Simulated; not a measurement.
# GaFe₃: magnetic order against temperature

GaFe₃, cubic, space group Fm3̄m (No. 225), with a = 5.783 Å. Classical Heisenberg spins (648 of them), simulated by Monte Carlo with exchange couplings computed with PBEsol.

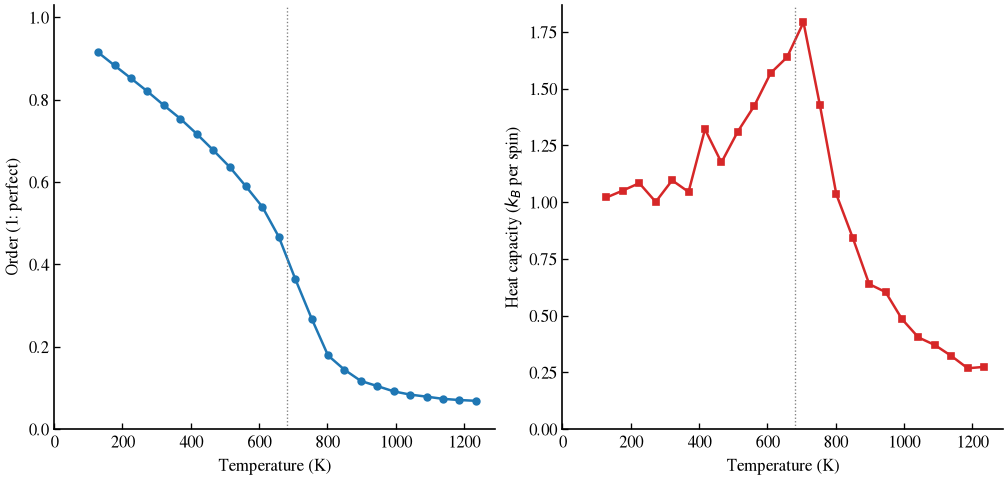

The heat capacity peaks near 682 K, where the ferromagnetic order breaks down; the grid of temperatures makes this uncertain by some 48 K. Mean-field theory with the same couplings puts the transition at 1077 K, about 60 % higher, because it leaves out the fluctuations of neighbouring spins. Couplings and temperature belong to the order that was computed; the real material may order differently. Above the peak a little order remains because the simulated piece of crystal is finite, and the scatter of the points is statistical. Towards low temperature the heat capacity tends to one k_B per spin, not to zero: the spins are classical vectors.

The structure is taken as given: this run doesn't tell whether it is the form that the compound takes at room conditions.

Run time: 12 min on 4 threads of Arm Neoverse V1, shared host (SCF, exchange couplings and bands, from a saved state, PBEsol, spin-polarised, GaFe3, 4 atoms, k-mesh 12×12×12, cutoff 420 eV). The earlier runs whose files it reads are not counted.
